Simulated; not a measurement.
ScF3: single-point calculation

ScF3 (4 atoms in the cell), computed with DFT, PBE, plane waves, PAW, no spin polarisation.

The structure derives from an entry of the Crystallography Open Database.

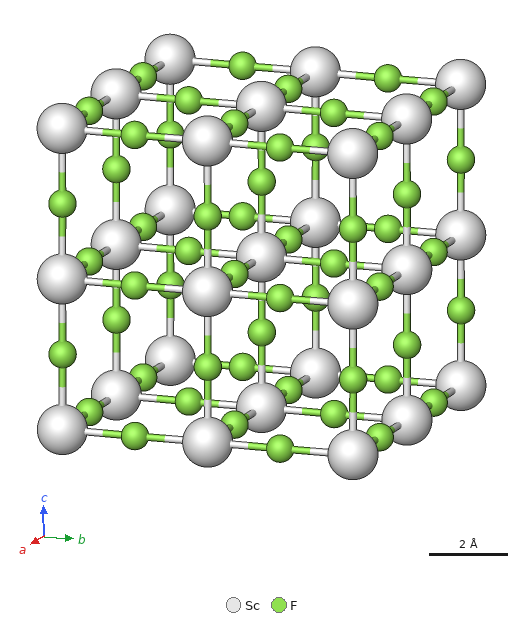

**Figure 1.** The input geometry (ball-and-stick view of the cell of the calculation, repeated 2 × 2 × 2, seen slightly off an axis). An atom can appear more than once, as a periodic image.

### The input
```yaml
crystal:
  lattice:
    - [2.840755819329, 1.640111136991, 2.327192248863]
    - [-2.840755819329, 1.640111136991, 2.327192248863]
    - [8.914270431839e-20, -3.280222273983, 2.327192248863]
  atoms:
    - { symbol: Sc, position: [6.501224875504e-18, -8.456205952169e-19, -5.655604280287e-18] }
    - { symbol: F, position: [0.5, -0.001324861756664, 1.001324861757] }
    - { symbol: F, position: [1.001324861757, 0.5, -0.001324861756664] }
    - { symbol: F, position: [-0.001324861756664, 1.001324861757, 0.5] }
basis:
  ecutwfc: 420
  ecutrho_ratio: 4
kpoints:
  mp_grid: { grid: [6, 6, 6] }
hamiltonian:
  xc: pbe
scf:
  occupations: { method: gaussian, width: 0.05 }
  initial_density: { chi_scale: 0.3 }
output:
  forces: true
  stress: true
```

Command:
```bash
dft run input.yaml --threads 4 --pin off --max-ram 8192MiB --backend cpu --events-out ev --progress --plain --runs-dir out
```

### Log
```
Engine: dft, aarch64-unknown-linux-gnu
Pseudopotentials: kind: paw
Pseudopotential: Sc, paw, valence charge 11, recommended cutoff 420 eV (normal), Sc.paw
Pseudopotential: F, paw, valence charge 7, recommended cutoff 420 eV (normal), F.paw
Functional definition: PBE
  parameter kappa = 0.804
  parameter beta = 0.06672455060314922
  exchange = pbe_x(kappa = kappa, mu = beta*pi^2/3)
  correlation = pbe_c(beta = beta)
Crystal: 4 atoms, lattice volume = 65.056 Å³
Basis set: ecut = 420 eV, 1309 PW (Γ), exchange–correlation on 54×54×54 points (8 copies of the dense FFT grid, shifted against one another)
Bands: 20, of which v1, the nominal top of the filled ones, is band 16 counted from 1 (15 counted from 0)
Symmetry: 6 space group operations
Space group: R32 (ITA 155), of the structure as read, at distance tolerance 4.0e-5 Å
k-points: 32 of 216 (time reversal used)
Non-local potential: Sc, projectors of the file, l = 0: 3, l = 1: 2, l = 2: 3, l = 3: 1
Non-local potential: F, projectors of the file, l = 0: 2, l = 1: 2, l = 2: 1
PAW form: soft (Blöchl's): semilocal exchange-correlation on the pseudo side does not see the compensation charge
PAW one-centre angular grid: Sc, 590 points (default); XC on 64 Gauss nodes
PAW one-centre angular grid: F, 110 points (default); XC on 64 Gauss nodes
Initial density: superposition of atomic densities (chi_scale 0.3, normalization cell, long waves kept (reshape's long-wave potential 0.03 eV rms))
Initial wavefunctions: pseudopotential atomic-orbital guess
Functional: x = pbe(κ = 0.804, μ = 0.2195149727645171), c = pbe(β = 0.06672455060314922)
SCF iter   1: F=—  HF=-4676.745529 eV  |F-HF|=—  |Δ(HF+E_count)|=         —  Δρ=1.07e0  dr2=9.06e2  ethr=3.10e-3  ⟨swp⟩=6.2  Hψ=3127  notcnv=0
preconditioner: auto → LDOS  [metal: Δε(μ)=0.014 eV  Ē_g=10.102 eV  σ=0.050 eV  W_gap=0.15  n_scr=18 (ndim 8)  ℏωp=22.6 eV  f_vac=0.244  D(μ)=3.86/eV (n_scr^D=32)  β→1.0]
SCF iter   2: F=—  HF=-4710.221913 eV  |F-HF|=—  |Δ(HF+E_count)|=    3.35e1  Δρ=8.10e-1  dr2=4.41e2  ethr=3.10e-3  ⟨swp⟩=6.0  Hψ=3328  notcnv=0  defer=4
SCF iter   3: F=—  HF=-4600.388612 eV  |F-HF|=—  |Δ(HF+E_count)|=    1.10e2  Δρ=3.59e-1  dr2=7.38e1  ethr=3.10e-3  ⟨swp⟩=7.6  Hψ=2373  notcnv=0  defer=6
SCF iter   4: F=—  HF=-4581.198034 eV  |F-HF|=—  |Δ(HF+E_count)|=    1.92e1  Δρ=1.85e-1  dr2=2.70e1  ethr=3.10e-3  ⟨swp⟩=6.1  Hψ=2182  notcnv=0  defer=7
SCF iter   5: F=—  HF=-4573.284297 eV  |F-HF|=—  |Δ(HF+E_count)|=    7.91e0  Δρ=1.09e-1  dr2=1.03e1  ethr=3.10e-3  ⟨swp⟩=6.8  Hψ=2538  notcnv=0  defer=2
SCF iter   6: F=—  HF=-4570.099319 eV  |F-HF|=—  |Δ(HF+E_count)|=    3.18e0  Δρ=6.79e-2  dr2=3.81e0  ethr=3.10e-3  ⟨swp⟩=4.6  Hψ=2116  notcnv=0  defer=1
SCF iter   7: F=—  HF=-4568.545409 eV  |F-HF|=—  |Δ(HF+E_count)|=    1.55e0  Δρ=1.72e-2  dr2=2.40e-1  ethr=3.10e-3  ⟨swp⟩=6.5  Hψ=2199  notcnv=0
SCF iter   8: F=—  HF=-4568.446061 eV  |F-HF|=—  |Δ(HF+E_count)|=   9.93e-2  Δρ=1.97e-3  dr2=2.20e-3  ethr=7.49e-4  ⟨swp⟩=4.4  Hψ=1693  notcnv=0
SCF iter   9: F=—  HF=-4568.445543 eV  |F-HF|=—  |Δ(HF+E_count)|=   5.18e-4  Δρ=8.17e-4  dr2=4.43e-4  ethr=6.88e-6  ⟨swp⟩=2.2  Hψ=1048  notcnv=0
SCF iter  10: F=—  HF=-4568.445357 eV  |F-HF|=—  |Δ(HF+E_count)|=   1.85e-4  Δρ=1.41e-4  dr2=1.84e-5  ethr=1.38e-6  ⟨swp⟩=2.4  Hψ=1350  notcnv=0
SCF iter  11: F=—  HF=-4568.444844 eV  |F-HF|=—  |Δ(HF+E_count)|=   5.14e-4  Δρ=5.74e-5  dr2=9.79e-7  ethr=5.76e-8  ⟨swp⟩=2.3  Hψ=1162  notcnv=0
SCF iter  12: F=—  HF=-4568.444844 eV  |F-HF|=—  |Δ(HF+E_count)|=   6.35e-7  Δρ=5.55e-5  dr2=1.94e-6  ethr=3.06e-9  ⟨swp⟩=1.9  Hψ=688  notcnv=0
SCF iter  13: F=-4568.444844 eV  HF=-4568.444844 eV  |F-HF|=3.33e-8  |Δ(HF+E_count)|=   5.69e-7  Δρ=1.48e-5  dr2=6.62e-8  ethr=3.13e-10  ⟨swp⟩=3.0  Hψ=2458  notcnv=0
SCF 1 converged in 13 iterations: F = -4568.444844 eV  dr2 = 6.62e-8
  greatest PAW one-centre occupation: 0.998 electrons in one spin orbital (limit 2), on the Sc atom at site 0 (counted from 0), in its partial waves of l = 0
```

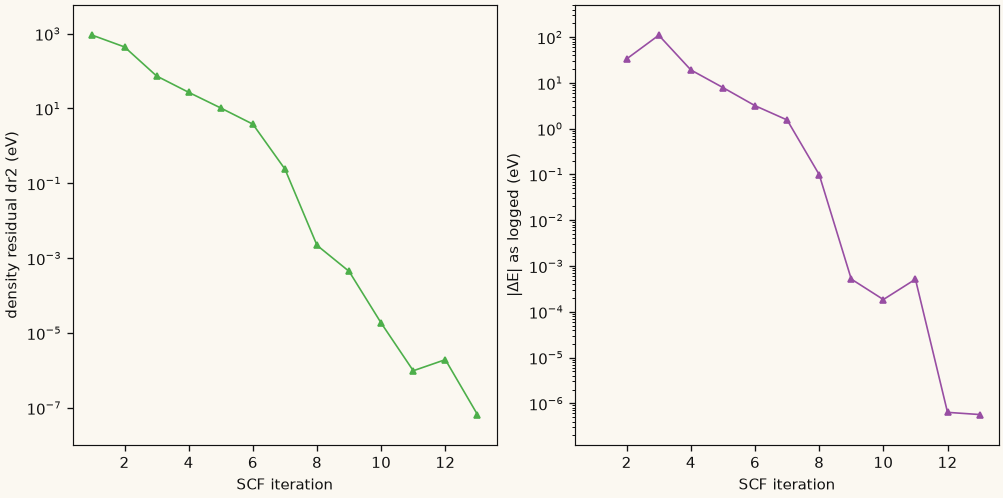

**Figure 2.** Convergence of the self-consistent field: density residual dr2 and size of the energy change against the SCF iteration. The residual falls almost steadily, with no more than small rises.

```
SCF converged after 13 iterations
Free energy (F): -4568.444844 eV
Harris-Foulkes:  -4568.444844 eV  (|F-HF|=3.33e-8)
Internal energy: -4568.444844 eV  (E = F + TS)
E sigma→0 (E₀):  -4568.444844 eV
Fermi energy:    2.878340 eV
--- Per-component energies (eV) ---
  E_band       = -391.122783
  E_kinetic    = 882.546820
  E_local      = -3378.835527  (includes V_loc(G=0)·N_el)
  E_nonlocal   = 296.997277
  E_hartree    = 1278.691855
  E_xc         = -345.281866
  E_vxc        = -437.918900  (∫ρ·V_xc dr)
  E_paw        = -1555.393272  (= ΣΔE_a)
  E_vpaw       = -311.304378  (= ΣTr[D̂ρ^β])
  E_aug_tail   = 0.006316  (compensation charges beyond the density's cutoff)
  E_ewald      = -1747.176446
  E_smearing   = -0.000000  (= −TS)
  E_closure    = -0.000000  (closes the sum)
  Σ components = -4568.444844   (vs F -4568.444844, Δ=0.00e0)
--- Forces (eV/Å), atoms counted from 1 ---
  atom   1  Sc     0.00000000    -0.00000000    -0.00000000
  atom   2  F     -0.00382386     0.00662312     0.00000000
  atom   3  F     -0.00382386    -0.00662312    -0.00000000
  atom   4  F      0.00764772     0.00000000     0.00000000
  max |Σ_I F_I| component: 3.47e-18 eV/Å
--- Stress (GPa, compression-positive) ---
        2.964940      -0.000000      -0.000000
       -0.000000       2.964940       0.000000
       -0.000000       0.000000       2.851146
  P = ⅓ Tr σ = 2.9270 GPa (29.270 kbar)
```

### Summary

```tsv
quantity	value
outcome	converged
space group (tolerance 0.01 Å)	R32 (155)
electrons treated	32
free energy	−4568.4448 eV
Fermi energy	2.878 eV
pressure	2.93 GPa
largest force (length of the vector)	0.008 eV/Å
hardware	4 threads of Arm Neoverse N1, 24 GiB of memory available, shared host
wall time	4.8 s (CPU time 16 s)
peak memory	0.35 GiB
```

### Remarks

Settings chosen away from the usual ones: scf.initial_density.chi_scale = 0.3.
